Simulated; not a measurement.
# Single-point calculation of Ti₃Zn

- system: Ti₃Zn (Cmmm, 4 atoms in the cell)
- method: DFT LDA, scalar-relativistic, plane waves, PAW, no spin polarisation

The structure derives from a Materials Project entry. Figures and captions count atoms from 1; the log counts them from 0 in places.

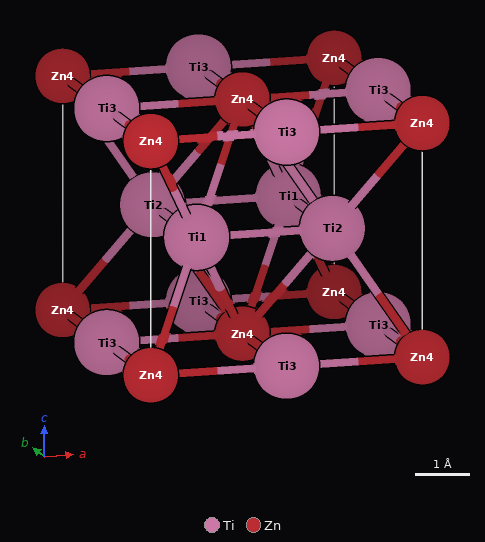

**Figure 1.** The structure as given in the input (ball-and-stick view of the cell 2 times as large as that of the calculation, set on its symmetry axes, seen slightly off an axis; atoms are numbered from 1 in the order of the input).

The input:
```yaml
crystal:
  lattice:
    - [3.9097441603, -0.1563897664, 0.0]
    - [-0.1563897664, 3.9097441603, 0.0]
    - [0.0, 0.0, 4.4962057843]
  atoms:
    - { symbol: Ti, position: [0.0, 0.5, 0.5] }
    - { symbol: Ti, position: [0.5, 0.0, 0.5] }
    - { symbol: Ti, position: [0.5, 0.5, 0.0] }
    - { symbol: Zn, position: [0.0, 0.0, 0.0] }
basis:
  ecutwfc: 520.0
kpoints:
  mp_grid: { grid: [10, 10, 10] }
hamiltonian:
  xc: lda
scf:
  occupations: { method: gaussian, width: 0.15 }
output:
  forces: true
  stress: true
  eigenvalues: true
  write_density: true
  write_potential: true
  elf: true
  volumetric_format: npy
```

Machine: 2 threads of Intel Xeon (Sapphire Rapids), 32 GiB of memory available, shared host.

Launch command:
```bash
dft run input.yaml --threads 2 --pin off --max-ram 4096MiB --backend cpu --events-out ev --progress --plain --runs-dir out
```

The program's output:
```
Engine: dft, x86_64-unknown-linux-gnu
Pseudopotentials: kind: paw
Pseudopotential: Ti, paw, valence charge 12, recommended cutoff 420 eV (normal), Ti.paw
Pseudopotential: Zn, paw, valence charge 12, recommended cutoff 420 eV (normal), Zn.paw
Functional definition: SPW92
  exchange = slater_x
  correlation = pw_c
Crystal: 4 atoms, lattice volume = 68.619 Å³
Basis set: ecut = 520 eV, 1843 PW (Γ)
Bands: 29, of which v1, the nominal top of the filled ones, is band 24 counted from 1 (23 counted from 0)
Symmetry: 8 space group operations
Space group: Cmmm (ITA 65), of the structure as read, at distance tolerance 4.1e-5 Å
k-points: 186 of 1000
Non-local potential: Ti, projectors of the file, l = 0: 3, l = 1: 2, l = 2: 3, l = 3: 1
Non-local potential: Zn, projectors of the file, l = 0: 2, l = 1: 2, l = 2: 3, l = 3: 1
PAW form: soft (Blöchl's): semilocal exchange-correlation on the pseudo side does not see the compensation charge
PAW frozen core: Ti, regenerated for the run's functional, and the local potential with it (the file was generated under x = pbe(κ = 0.804, μ = 0.2195149727645171), c = pbe(β = 0.06672455060314922))
PAW frozen core: Zn, regenerated for the run's functional, and the local potential with it (the file was generated under x = pbe(κ = 0.804, μ = 0.2195149727645171), c = pbe(β = 0.06672455060314922))
PAW one-centre angular grid: Ti, 590 points (default); XC on 64 Gauss nodes
PAW one-centre angular grid: Zn, 590 points (default); XC on 64 Gauss nodes
Initial density: superposition of atomic densities (neutral atoms: chi_scale 0, normalization atom), corrected by the library's trained network
Initial wavefunctions: pseudopotential atomic-orbital guess
Functional: x = slater, c = lda
SCF iter   1: F=—  HF=-10597.094998 eV  |F-HF|=—  |Δ(HF+E_count)|=         —  Δρ=1.07e-2  dr2=1.49e-1  ethr=1.77e-3  ⟨swp⟩=4.5  Hψ=21398  notcnv=0
preconditioner: auto → Kerker (q_TF=auto, 2.571 Å⁻¹)  [metal: Δε(μ)=0.005 eV  Ē_g=4.913 eV  σ=0.150 eV  W_gap=0.02  n_scr=18 (ndim 8)  ℏωp=22.0 eV  f_vac=0.000  D(μ)=5.56/eV (n_scr^D=72)]
SCF iter   2: F=—  HF=-10597.084673 eV  |F-HF|=—  |Δ(HF+E_count)|=   1.03e-2  Δρ=4.72e-3  dr2=2.95e-2  ethr=3.11e-4  ⟨swp⟩=1.0  Hψ=6885  notcnv=0
SCF iter   3: F=—  HF=-10597.082092 eV  |F-HF|=—  |Δ(HF+E_count)|=   2.58e-3  Δρ=1.25e-3  dr2=7.80e-4  ethr=6.16e-5  ⟨swp⟩=2.0  Hψ=5875  notcnv=0
SCF iter   4: F=—  HF=-10597.082038 eV  |F-HF|=—  |Δ(HF+E_count)|=   5.40e-5  Δρ=8.94e-4  dr2=4.75e-4  ethr=1.62e-6  ⟨swp⟩=2.0  Hψ=7145  notcnv=0
SCF iter   5: F=—  HF=-10597.081829 eV  |F-HF|=—  |Δ(HF+E_count)|=   2.09e-4  Δρ=1.75e-4  dr2=1.94e-5  ethr=9.89e-7  ⟨swp⟩=2.0  Hψ=7098  notcnv=0
SCF iter   6: F=—  HF=-10597.081826 eV  |F-HF|=—  |Δ(HF+E_count)|=   3.09e-6  Δρ=5.66e-5  dr2=1.45e-6  ethr=4.04e-8  ⟨swp⟩=2.1  Hψ=7791  notcnv=0
SCF iter   7: F=-10597.081826 eV  HF=-10597.081826 eV  |F-HF|=3.08e-8  |Δ(HF+E_count)|=   2.87e-7  Δρ=9.71e-6  dr2=7.46e-8  ethr=2.08e-10  ⟨swp⟩=6.8  Hψ=37985  notcnv=0
SCF 1 converged in 7 iterations: F = -10597.081826 eV  dr2 = 7.46e-8
  greatest PAW one-centre occupation: 0.999 electrons in one spin orbital (limit 2), on the Ti atom at site 2 (counted from 0), in its partial waves of l = 0
SCF converged after 7 iterations
Free energy (F): -10597.081826 eV
Harris-Foulkes:  -10597.081826 eV  (|F-HF|=3.08e-8)
Internal energy: -10597.017289 eV  (E = F + TS)
E sigma→0 (E₀):  -10597.049557 eV
Entropy (-TS):   -0.064537 eV (-16.134 meV/atom)
Fermi energy:    11.910355 eV
--- Per-component energies (eV) ---
  E_band       = -442.946391
  E_kinetic    = 945.888299
  E_local      = -4051.318923  (includes V_loc(G=0)·N_el)
  E_nonlocal   = 647.838727
  E_hartree    = 1667.873513
  E_xc         = -425.095754
  E_vxc        = -417.764877  (∫ρ·V_xc dr)
  E_paw        = -4747.471025  (= ΣΔE_a)
  E_vpaw       = -903.337671  (= ΣTr[D̂ρ^β])
  E_aug_tail   = 0.000187  (compensation charges beyond the density's cutoff)
  E_ewald      = -4637.267304
  E_core_change = 2.534992  (= ΣΔE_core)
  E_smearing   = -0.064537  (= −TS)
  E_closure    = -0.000000  (closes the sum)
  Σ components = -10597.081826   (vs F -10597.081826, Δ=0.00e0)
--- Forces (eV/Å), atoms counted from 1 ---
  atom   1  Ti     0.00000000     0.00000000     0.00000000
  atom   2  Ti     0.00000000    -0.00000000     0.00000000
  atom   3  Ti     0.00000000     0.00000000     0.00000000
  atom   4  Zn     0.00000000     0.00000000     0.00000000
  max |Σ_I F_I| component: 1.28e-29 eV/Å
--- Stress (GPa, compression-positive) ---
       -8.999010       4.198356       0.000000
        4.198356      -8.999010       0.000000
        0.000000       0.000000     -20.434430
  P = ⅓ Tr σ = -12.8108 GPa (-128.108 kbar)
--- Band table (eV; the first three rows and the last of 186) ---
  k-point 0: bands = ["-44.2306", "-44.1084", "-43.9629", "-21.0180", "-20.9460", "-20.8753", "-20.7548", "-20.6911", "-20.5795", "-20.5226", "-20.4415", "-20.2188", "4.8385", "5.0520", "5.0742", "5.1529", "5.1642", "5.2184", "9.0087", "10.5276", "10.9807", "11.0185", "11.2717", "11.3148", "12.4065", "13.6633", "13.7011", "14.2170", "14.3457"]
  k-point 1: bands = ["-44.2290", "-44.1100", "-43.9629", "-21.0151", "-20.9362", "-20.8707", "-20.7563", "-20.6953", "-20.5798", "-20.5335", "-20.4431", "-20.2193", "4.9039", "5.0562", "5.0930", "5.1586", "5.1680", "5.2229", "9.0260", "10.3584", "11.0029", "11.0271", "11.3302", "11.3380", "12.3449", "13.5002", "13.6501", "13.9117", "14.1366"]
  k-point 2: bands = ["-44.2247", "-44.1143", "-43.9629", "-21.0074", "-20.9077", "-20.8575", "-20.7606", "-20.7076", "-20.5805", "-20.5650", "-20.4471", "-20.2208", "5.0102", "5.0673", "5.1530", "5.1780", "5.2348", "5.2544", "8.9885", "9.9869", "11.0512", "11.0603", "11.4025", "11.4988", "12.2554", "13.1711", "13.4474", "13.5979", "13.8912"]
  k-point 185: bands = ["-44.2094", "-44.0782", "-44.0096", "-21.1009", "-20.9746", "-20.9056", "-20.8914", "-20.5826", "-20.5604", "-20.5393", "-20.3980", "-20.1825", "5.0342", "5.0966", "5.1409", "5.2688", "5.3170", "7.4771", "10.1171", "10.2912", "10.6810", "11.3070", "11.6743", "11.9152", "12.0329", "12.5722", "13.0535", "13.2257", "13.4462"]
```

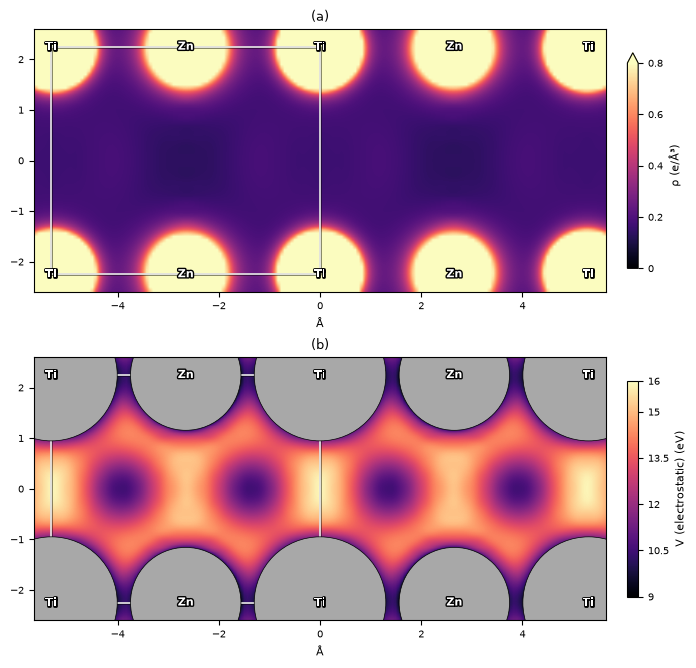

**Figure 2.** (a) valence electron density; (b) electrostatic potential (local pseudopotential plus Hartree) felt by an electron on the (010) plane of the conventional cell. Grey discs, where drawn, cover atomic cores. The section cuts through Ti and Zn sites. Ti–Zn (2.65 Å): the density is about 0.25 e/Å³ at the midpoint. Away from the nuclei the density in this plane falls to 0.13 e/Å³ at its lowest. Outside the cores the potential energy rises away from the atoms and is highest about 1.9 Å from the nearest atoms; outside the discs it spans about 6 eV, and its zero is arbitrary. Core electrons are frozen (PAW), so the fields are smoothed inside the atomic spheres.

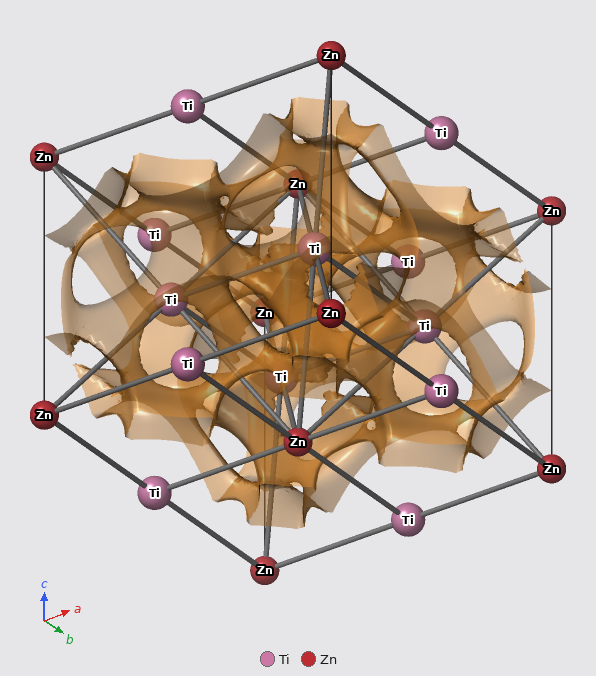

**Figure 3.** Isosurface of the electron localisation function at 0.4 (orange), seen at an oblique angle. Core shells and regions of very low density are left out. Sticks mark near contacts. The outline is the cell set on symmetry axes. Profiles from the grid: Ti–Ti (2.65 Å): the ELF is about 0.20 at the midpoint (no localised pair between them). Ti–Zn (2.65 Å): the ELF is about 0.25 at the midpoint (no localised pair between them).

Summary:

| quantity | value |
| --- | --- |
| outcome | converged |
| space group (tolerance 0.01 Å) | Cmmm (65) |
| electrons treated | 48 |
| free energy | −10597.0818 eV |
| Fermi energy | 11.910 eV |
| gap on the k-point mesh | none (metallic) |
| pressure | −12.81 GPa |
| largest force (length of the vector) | under 0.001 eV/Å |
| wall time | 11 s (CPU time 21 s) |
| peak memory | 0.69 GiB |
